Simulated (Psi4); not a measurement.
# PH3 (phosphine) at wB97X-V/aug-cc-pVTZ

What is the vertical singlet–triplet gap of PH3 (phosphine) at wB97X-V/aug-cc-pVTZ? 

Program for the calculation: Psi4 1.11.

4 further runs of the same task are left out: 1 that didn't finish, 3 set aside as unsound or not needed.

**What was measured.**

NIST CCCBDB quotes, for the gas: dipole moment 0.58 D.

How close the calculation comes is told below.

### 1 Starting point

The species is PH3 (4 atoms), meant as a singlet with charge 0. SMILES: `P`. The shape is that of a PBE0-D4/def2-TZVP optimisation.

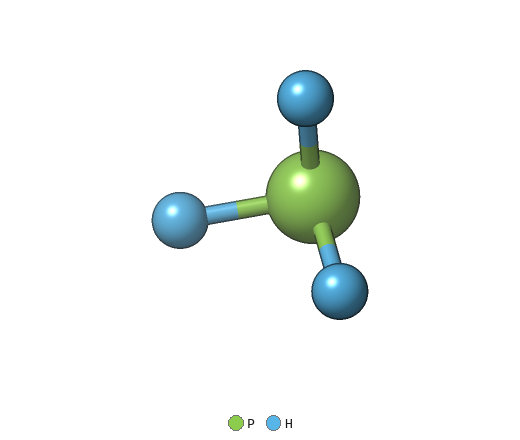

Viewed from a chosen angle; phosphorus green, hydrogen blue.

### 2 The energy at wB97X-V/aug-cc-pVTZ

Input file h3p.xyz:

```xyz
4
H3P
P      0.346000    -0.326500    -0.332800
H      0.630900    -0.034000     1.027000
H     -1.005500    -0.663000    -0.057200
H      0.028700     1.023500    -0.636900
```

Input file run.py:

```python
import numpy as np
from ase.calculators.psi4 import Psi4
from ase.io import read

atoms = read('h3p.xyz')
calc = Psi4(atoms=atoms, method='wb97x-v', basis='aug-cc-pVTZ', memory='1600MB', num_threads=1, charge=0, multiplicity=1, label='psi4-calc')
calc.psi4.set_options({'puream': True, 'e_convergence': 1e-09, 'd_convergence': 1e-08, 'scf_type': 'pk', 'dft_radial_points': 99, 'dft_spherical_points': 590})
atoms.calc = calc

print(f'energy: {atoms.get_potential_energy():.6f} eV')
```

Run with:

```bash
$ python run.py
```

psi4-calc.dat, cut to the lines that bear on the results:

```text
[...]
  Running in c1 symmetry.
[...]
  Nuclear repulsion =   17.542621841641523
[...]
  Multiplicity = 1
[...]
  Nalpha       = 9
  Nbeta        = 9
[...]
    Number of basis functions: 119
[...]
   @RKS iter   1:  -343.06598605520128   -3.33636e-01   2.17214e-03 ADIIS/DIIS
[...]
   @RKS iter   9:  -343.09898996288791   -1.16529e-11   3.37096e-09 DIIS
[...]
    Orbital Energies [Eh]
    ---------------------
    Doubly Occupied:
       1A    -77.095308     2A     -6.659758     3A     -4.813721
       4A     -4.813721     5A     -4.809195     6A     -0.773353
       7A     -0.487696     8A     -0.487661     9A     -0.376498
[...]
  @RKS Final Energy:  -343.09898996288791
   => Energetics <=
    Nuclear Repulsion Energy =             17.5426218416415232
    One-Electron Energy =                -508.4464769622028371
    Two-Electron Energy =                 165.7474743635765719
    DFT Exchange-Correlation Energy =     -18.0179845709527200
    Empirical Dispersion Energy =           0.0000000000000000
    VV10 Nonlocal Energy =                  0.0753753650494964
    Total Energy =                       -343.0989899628879130
[...]
 Multipole Moments:
 ------------------------------------------------------------------------------------
     Multipole            Electronic (a.u.)      Nuclear  (a.u.)        Total (a.u.)
 ------------------------------------------------------------------------------------
 L = 1.  Multiply by 2.5417464519 to convert [e a0] to [Debye]
 Dipole X            :          1.0571815           -1.2197313           -0.1625498
 Dipole Y            :         -0.9976407            1.1510724            0.1534317
 Dipole Z            :         -1.0170708            1.1733711            0.1563003
 Magnitude           :                                                    0.2727517
[...]
```

On the terminal:

```text
Memory set to   1.490 GiB by Python driver.
  Threads set to 1 by Python driver.

  Memory set to   1.490 GiB by Python driver.
  Threads set to 1 by Python driver.
energy: -9336.199060 eV
```

Wall time 63 s (1 thread of Intel Xeon Platinum 8375C at 2.90GHz (Ice Lake), shared host); peak memory 1.1 GiB.

### 3 The triplet at the same level

Input file job.dat:

```
memory 1.6 GB

molecule system {
  0 3
  P
  H 1 R2
  H 1 R3 2 A3
  H 1 R4 3 A4 2 D4

  R2 = 1.419782
  R3 = 1.419768
  A3 = 93.0914
  R4 = 1.419738
  A4 = 93.10704
  D4 = -93.27822
  symmetry c1
}

set basis aug-cc-pVTZ
set reference uks
set puream true
set e_convergence 1e-09
set d_convergence 1e-08
set scf_type pk
set dft_radial_points 99
set dft_spherical_points 590
set maxiter 200

energy_value = energy("wb97x-v")
print_variables()
```

Run with:

```bash
$ psi4 job.dat job.out -n 1
```

job.out, cut to the lines that bear on the results:

```text
[...]
  Running in c1 symmetry.
[...]
  Nuclear repulsion =   17.542619192579121
[...]
  Multiplicity = 3
[...]
  Nalpha       = 10
  Nbeta        = 8
[...]
    Number of basis functions: 119
[...]
   @UKS iter   1:  -342.84859980045997   -1.16250e-01   1.73697e-03 ADIIS/DIIS
[...]
   @UKS iter  33:  -342.87516289675017   -1.96906e-10   5.26292e-09 DIIS
[...]
   @S^2 Observed:                2.004724786E+00
[...]
    Orbital Energies [Eh]
    ---------------------
    Alpha Occupied:
       1A    -77.167081     2A     -6.724027     3A     -4.883663
       4A     -4.877184     5A     -4.874158     6A     -0.818996
       7A     -0.524874     8A     -0.522422     9A     -0.466439
      10A     -0.157481
    Alpha Virtual:
      11A      0.023640    12A      0.052132    13A      0.054922
      14A      0.060258    15A      0.071267    16A      0.112005
      17A      0.117063    18A      0.121074    19A      0.159508
      20A      0.163042    21A      0.169613    22A      0.250183
      23A      0.251482    24A      0.257205    25A      0.283859
[...]
  @UKS Final Energy:  -342.87516289675017
   => Energetics <=
    Nuclear Repulsion Energy =             17.5426191925791208
    One-Electron Energy =                -507.3800919608943332
    Two-Electron Energy =                 164.8855596190119570
    DFT Exchange-Correlation Energy =     -17.9985778401796352
    Empirical Dispersion Energy =           0.0000000000000000
    VV10 Nonlocal Energy =                  0.0753280927326868
    Total Energy =                       -342.8751628967501688
[...]
 Multipole Moments:
 ------------------------------------------------------------------------------------
     Multipole            Electronic (a.u.)      Nuclear  (a.u.)        Total (a.u.)
 ------------------------------------------------------------------------------------
 L = 1.  Multiply by 2.5417464519 to convert [e a0] to [Debye]
 Dipole X            :         -1.1968041            1.2474339            0.0506298
 Dipole Y            :         -1.0654975            1.1779455            0.1124480
 Dipole Z            :         -1.0082297            1.1161838            0.1079541
 Magnitude           :                                                    0.1638964
[...]
```

Wall time 4 min (1 thread of Intel Xeon Platinum 8375C at 2.90GHz (Ice Lake), shared host); peak memory 1.1 GiB.

### 4 Outcome

Level: wB97X-V/aug-cc-pVTZ.

| quantity | value |
| --- | --- |
| singlet: total energy | -343.09899 Eh |
| singlet: dipole moment | 0.69 D |
| singlet: HOMO energy | -10.25 eV |
| singlet: LUMO energy | 0.79 eV |
| singlet: HOMO–LUMO gap | 11.04 eV |
| triplet: total energy | -342.87516 Eh |
| triplet: dipole moment | 0.42 D |
| triplet: HOMO energy (highest over α and β) | -4.29 eV |
| triplet: LUMO energy (lowest over α and β) | -3.38 eV |
| triplet: ⟨S²⟩ | 2.005 |
| vertical energy of the triplet above the singlet | 6.091 eV |

In words: At this shape the triplet lies 6.09 eV (588 kJ/mol) above the singlet. At wB97X-V/aug-cc-pVTZ: The measured dipole moment is 0.58 D (NIST CCCBDB); the computed value is 0.11 D (20 %) too high.
